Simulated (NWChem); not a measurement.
# CO (carbon monoxide): TPSSh/6-31G(d) (spherical functions)

Aim: the vertical ionisation energy of CO (carbon monoxide) at TPSSh/6-31G* (spherical functions), from 2 runs. 

Program for the calculation: NWChem 7.3.0.

3 further runs of the same task are left out: 3 set aside as unsound or not needed.

**What was measured.**

From NIST CCCBDB, for the gas: vertical ionisation energy 14.01 eV.

The results are compared with them further down.

## Step 1: Starting point

CO has 2 atoms, charge 0, and is taken as a singlet. As SMILES, `[C-]#[O+]`. The coordinates come from a PBE0-D4/def2-TZVP relaxation.

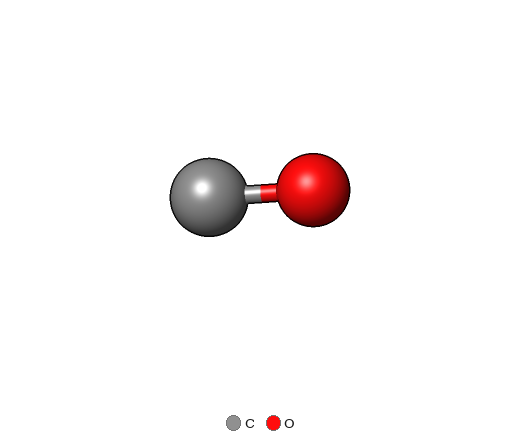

The structure, seen from a chosen angle (carbon grey, oxygen red).

## Step 2: A single-point energy at TPSSh/6-31G(d) (spherical functions)

The input, struct.xyz:

```xyz
2
CO energy
C      0.479900    -0.155100     0.247200
O     -0.479900     0.155100    -0.247200
```

The input, struct.nw:

```
start struct
title "CO energy"
memory stack 880 mb heap 220 mb global 1100 mb
geometry units angstrom noautosym nocenter noautoz
  load format xyz struct.xyz
end
basis spherical bse
  * library 6-31G*
end
dft
  xc xctpssh
  grid fine
  convergence energy 1e-08
  iterations 100
  mulliken
  print low
end
task dft energy
```

Run with:

```console
$ nwchem struct.nw > struct.out
```

Log, cut to the lines that bear on the results:

```text
[...]
 d= 0,ls=0.0,diis     1   -113.2590862929 -1.36D+02  3.36D-02  3.75D-01     0.2
[...]
 d= 0,ls=0.0,diis     7   -113.3071809826 -1.43D-09  4.26D-07  2.31D-10     0.6
         Total DFT energy =     -113.307180982650
      One electron energy =     -198.542719064306
           Coulomb energy =       76.540219014291
    Exchange-Corr. energy =      -13.916465863689
 Nuclear repulsion energy =       22.611784931054
[...]
      Total Density - Mulliken Population Analysis
     ---------------------------------------------
    Atom       Charge   Shell Charges
 -----------   ------   -------------------------------------------------------
    1 C    6     5.84   2.00  0.80  1.57  0.98  0.42  0.07
    2 O    8     8.16   2.00  0.95  2.85  0.87  1.45  0.03
[...]
```

Wall time 1.2 s (1 thread of Intel Xeon Platinum 8488C (Sapphire Rapids), shared host); peak memory 0.1 GiB.

## Step 3: The doublet cation, same level

The input, mol.nw:

```
start mol
memory stack 880 mb heap 220 mb global 1100 mb
charge 1
geometry units angstrom noautosym nocenter noautoz
C     0.479900   -0.155100    0.247200
O    -0.479900    0.155100   -0.247200
end
basis "ao basis" spherical bse
* library 6-31G*
end
dft
xc xctpssh
mult 2
grid fine
convergence energy 1e-08
iterations 100
mulliken
print low
end
task dft
```

Run with:

```console
$ nwchem mol.nw > mol.out
```

Log, cut to the lines that bear on the results:

```text
[...]
 d= 0,ls=0.0,diis     1   -112.4418582642 -1.35D+02  4.61D-02  8.70D-01     0.2
[...]
 d= 0,ls=0.0,diis    12   -112.8000052002 -9.95D-11  5.19D-08  6.41D-12     1.6
[...]
         Total DFT energy =     -112.800005200151
      One electron energy =     -192.621299769730
           Coulomb energy =       70.743428744072
    Exchange-Corr. energy =      -13.533919105547
 Nuclear repulsion energy =       22.611784931054
[...]
      Total Density - Mulliken Population Analysis
     ---------------------------------------------
    Atom       Charge   Shell Charges
 -----------   ------   -------------------------------------------------------
    1 C    6     5.13   2.00  0.79  1.61  0.39  0.28  0.06
    2 O    8     7.87   2.00  1.00  2.75  0.88  1.21  0.04
[...]
      <S2> =      0.7700 (Exact =     0.7500)
[...]
```

Run time: 2.2 s. Hardware: 1 thread of Intel Xeon Platinum 8488C (Sapphire Rapids), shared host; peak memory 0.1 GiB.

## Step 4: Summary of results

At TPSSh/6-31G* (spherical functions):

| quantity | value |
| --- | --- |
| singlet CO: total energy | -113.30718 Eh |
| doublet cation: total energy | -112.80001 Eh |
| doublet cation: ⟨S²⟩ | 0.770 |
| vertical ionisation energy (to the doublet cation) | 13.801 eV |

In words: Removing an electron at fixed nuclei costs 13.80 eV (1332 kJ/mol). The measured vertical value is 14.01 eV (NIST CCCBDB): this level is 0.21 eV (1.5 %) too low.
